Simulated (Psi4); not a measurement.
# C5H6 (2-methyl-1-buten-3-yne) at HF/3-21G

What is the energy change on altering one bond length of C5H6 (2-methyl-1-buten-3-yne) at HF/3-21G? 

The calculation is run with Psi4 1.11.

1 further run of the same task is left out (set aside as unsound or not needed).

**Measured values to compare with.**

From NIST CCCBDB, for the gas: dipole moment 0.51 D.

How close the calculation comes is told below.

## (1) The molecule

C5H6: 11 atoms, total charge 0, spin state singlet. As SMILES, `C#CC(=C)C`. The shape is that of a PBE0-D4/def2-TZVP optimisation.

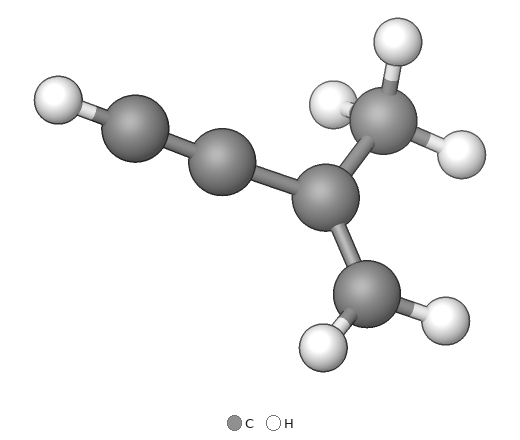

Viewed from a chosen angle; carbon grey, hydrogen white.

## (2) A single-point energy at HF/3-21G

Input file run.py:

```python
import psi4

psi4.set_memory('1600 MB')
psi4.set_num_threads(1)
psi4.core.set_output_file('c5h6.out', False)

molecule = psi4.geometry("""
C     -2.54187061     3.33650045     1.93432366
C     -1.48664754     1.57981104     0.95034327
C     -0.13795001    -0.44956585    -0.19936611
C     -1.35757925    -2.47459636    -1.07884464
C      2.67679706    -0.15155604    -0.34563091
H     -3.50147354     4.87681621     2.80076309
H     -0.33051310    -4.01623493    -1.95246503
H     -3.39262531    -2.63390027    -0.94599690
H      3.48200936     0.07596699     1.54296138
H      3.17228325     1.54012679    -1.42182994
H      3.54153573    -1.79108242    -1.24551849
units bohr
symmetry c1
""")

psi4.set_options(dict(basis='3-21G', puream=True, e_convergence=1e-09, d_convergence=1e-08, scf_type='pk'))

e, wfn = psi4.energy('hf', molecule=molecule, return_wfn=True)
print(f'total energy {e:.8f} hartree = {e * 27.211386:.5f} eV')
```

The run is started by

```
$ python run.py
```

c5h6.out:

```text
[...]
  Running in c1 symmetry.
[...]
  Nuclear repulsion =  143.477209800662166
[...]
  Multiplicity = 1
[...]
  Nalpha       = 18
  Nbeta        = 18
[...]
    Number of basis functions: 57
[...]
   @RHF iter   1:  -191.61835569968000   -1.05369e+00   5.09978e-03 DIIS/ADIIS
[...]
   @RHF iter  13:  -191.67745859360798   -2.21689e-12   6.29796e-09 DIIS
[...]
    Orbital Energies [Eh]
    ---------------------
    Doubly Occupied:
       1A    -11.209031     2A    -11.183108     3A    -11.178074
       4A    -11.174816     5A    -11.170676     6A     -1.111604
       7A     -1.013469     8A     -0.947058     9A     -0.818449
      10A     -0.705625    11A     -0.661770    12A     -0.612452
      13A     -0.580715    14A     -0.541584    15A     -0.519010
      16A     -0.446965    17A     -0.393947    18A     -0.334556
[...]
  @RHF Final Energy:  -191.67745859360798
   => Energetics <=
    Nuclear Repulsion Energy =            143.4772098006621661
    One-Electron Energy =                -541.1035180596992404
    Two-Electron Energy =                 205.9488496654290657
    Total Energy =                       -191.6774585936079802
[...]
 Multipole Moments:
 ------------------------------------------------------------------------------------
     Multipole            Electronic (a.u.)      Nuclear  (a.u.)        Total (a.u.)
 ------------------------------------------------------------------------------------
 L = 1.  Multiply by 2.5417464519 to convert [e a0] to [Debye]
 Dipole X            :         -2.7281937            2.8788299            0.1506362
 Dipole Y            :          1.7948860           -1.8734358           -0.0785498
 Dipole Z            :          1.1776317           -1.2326114           -0.0549798
 Magnitude           :                                                    0.1785612
[...]
```

On the terminal:

```text
total energy -191.67745859 hartree = -5215.80931 eV
```

Wall time 2.2 s (1 thread of Intel Xeon Platinum 8259CL at 2.50GHz (Skylake/Cascade Lake), shared host); peak memory 0.2 GiB.

## (3) The distorted shape: energy and gradient at HF/3-21G

Input file c5h6.inp:

```
memory 1600 mb

molecule m {
  0 1
  C     -1.701933     2.302525     1.327786
  C     -1.143533     1.372925     0.807086
  C     -0.073000    -0.237900    -0.105500
  C     -0.718400    -1.309500    -0.570900
  C      1.416500    -0.080200    -0.182900
  H     -2.209733     3.117625     1.786286
  H     -0.174900    -2.125300    -1.033200
  H     -1.795300    -1.393800    -0.500600
  H      1.842600     0.040200     0.816500
  H      1.678700     0.815000    -0.752400
  H      1.874100    -0.947800    -0.659100
  symmetry c1
  no_reorient
  no_com
}

set globals {
  basis         3-21G
  puream        true
  e_convergence 1e-09
  d_convergence 1e-08
  scf_type      pk
}

E, wfn = gradient('scf', return_wfn=True)
oeprop(wfn, 'DIPOLE', 'MULLIKEN_CHARGES', 'LOWDIN_CHARGES', title='SCF')
print_variables()
```

The run is started by

```
$ psi4 -i c5h6.inp -o c5h6.out -n 1
```

c5h6.out, cut to the lines that bear on the results:

```text
[...]
  Running in c1 symmetry.
[...]
  Nuclear repulsion =  130.721473144897374
[...]
  Multiplicity = 1
[...]
  Nalpha       = 18
  Nbeta        = 18
[...]
    Number of basis functions: 57
[...]
   @RHF iter   1:  -191.49045275388829   -1.60319e+00   5.55020e-03 DIIS/ADIIS
[...]
   @RHF iter  14:  -191.55676237687351   -1.25056e-12   4.11706e-09 DIIS
[...]
  @RHF Final Energy:  -191.55676237687351
   => Energetics <=
    Nuclear Repulsion Energy =            130.7214731448973737
    One-Electron Energy =                -515.4586941909572033
    Two-Electron Energy =                 193.1804586691863506
    Total Energy =                       -191.5567623768735075
[...]
  -Total Gradient:
     Atom            X                  Y                   Z
    ------   -----------------  -----------------  -----------------
       1       -0.003006235775     0.007385015804     0.003985567975
       2       -0.045546020821     0.066374354289     0.037752432282
       3        0.043308964138    -0.014994185777    -0.011994878323
       4        0.014383952080    -0.036580582686    -0.019677785672
       5       -0.006312285436    -0.027702690477    -0.013199425093
       6       -0.005559926559     0.008412981756     0.004768455766
       7        0.001641648388    -0.008247995543    -0.004277296294
       8       -0.009076518301     0.000896778079     0.001383348113
       9        0.002053766656     0.001601086650     0.006005782692
      10        0.001102942198     0.005765828454    -0.002587072667
      11        0.007009713432    -0.002910590549    -0.002159128779
[...]
  Mulliken Charges: (a.u.)
   Center  Symbol    Alpha    Beta     Spin     Total
       1     C     3.22337  3.22337  0.00000 -0.44674
       2     C     3.05996  3.05996  0.00000 -0.11992
       3     C     2.94364  2.94364  0.00000  0.11273
       4     C     3.22556  3.22556  0.00000 -0.45112
       5     C     3.32322  3.32322  0.00000 -0.64644
       6     H     0.34279  0.34279  0.00000  0.31443
       7     H     0.37758  0.37758  0.00000  0.24485
       8     H     0.36878  0.36878  0.00000  0.26244
       9     H     0.37566  0.37566  0.00000  0.24867
      10     H     0.37566  0.37566  0.00000  0.24869
      11     H     0.38379  0.38379  0.00000  0.23242
[...]
```

Run time: 2.9 s. Hardware: 1 thread of Intel Xeon Platinum 8259CL at 2.50GHz (Skylake/Cascade Lake), shared host; peak memory 0.2 GiB.

## (4) Outcome

Level: HF/3-21G.

| quantity | value |
| --- | --- |
| first shape: total energy | -191.67746 Eh |
| first shape: dipole moment | 0.45 D |
| first shape: HOMO energy | -9.10 eV |
| first shape: LUMO energy | 3.64 eV |
| first shape: HOMO–LUMO gap | 12.74 eV |
| distorted shape: total energy | -191.55676 Eh |
| distorted shape: dipole moment | 2.56 D |
| distorted shape: HOMO energy | -10.11 eV |
| distorted shape: LUMO energy | 3.19 eV |
| distorted shape: HOMO–LUMO gap | 13.30 eV |
| distorted shape: largest force on an atom | 4.572 eV/Å |
| energy change with the C2–C3 bond stretched from 1.426 to 2.139 Å | 3.284 eV |

What this shows: With the C2–C3 bond stretched from 1.426 to 2.139 Å the energy rises by 3.28 eV (76 kcal/mol). The first shape isn't relaxed at this level, so the change isn't measured from a minimum. The measured dipole moment is 0.51 D (NIST CCCBDB); the computed value is 0.06 D (11 %) too low.
